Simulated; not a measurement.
# ε₂ of GeS by r²SCAN, PBE and LDA

GeS in the orthorhombic space group Pnma, a = 10.481 Å, b = 3.646 Å and c = 4.299 Å. The same cell was run with r²SCAN, PBE and LDA on 2 × 6 × 6 k-points, from independent transitions between the bands. The plot shows ε₂ for a field along the crystal's 3.65 Å period.

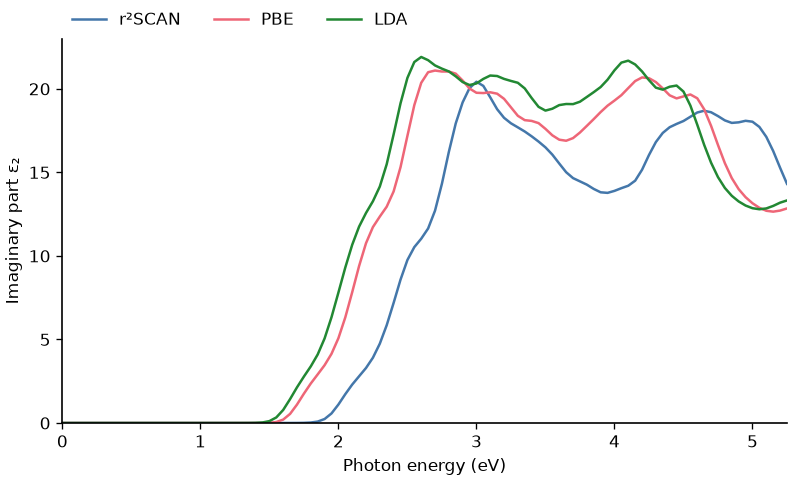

| functional | smallest vertical gap (eV) | ε∞, field along the crystal's 3.65 Å period |
| --- | --- | --- |
| r²SCAN | 1.31 | 12.52 |
| PBE | 1.13 | 14.41 |
| LDA | 1.04 | 15.21 |

r²SCAN opens the widest vertical gap, 1.31 eV, 0.27 eV more than LDA, and has the lowest ε∞. Small bumps can be left over from the k-mesh. The attraction between electron and hole is left out; it would move strength to lower energies. Local fields are left out. All of these functionals as a rule give too small a gap.

Unless a measurement is named, the values are calculated.

What the underlying runs cost (SCF and optical response, GeS, 8 atoms, k-mesh 2×6×5, dense mesh 2×6×6), all on 4 threads of Intel Xeon Platinum 8488C (Sapphire Rapids), shared host:

| level | cutoff | wall time |
| --- | --- | --- |
| PBE | 420 eV | 51 s |
| LDA | 420 eV | 51 s |
| r2SCAN | 500 eV | 74 s |
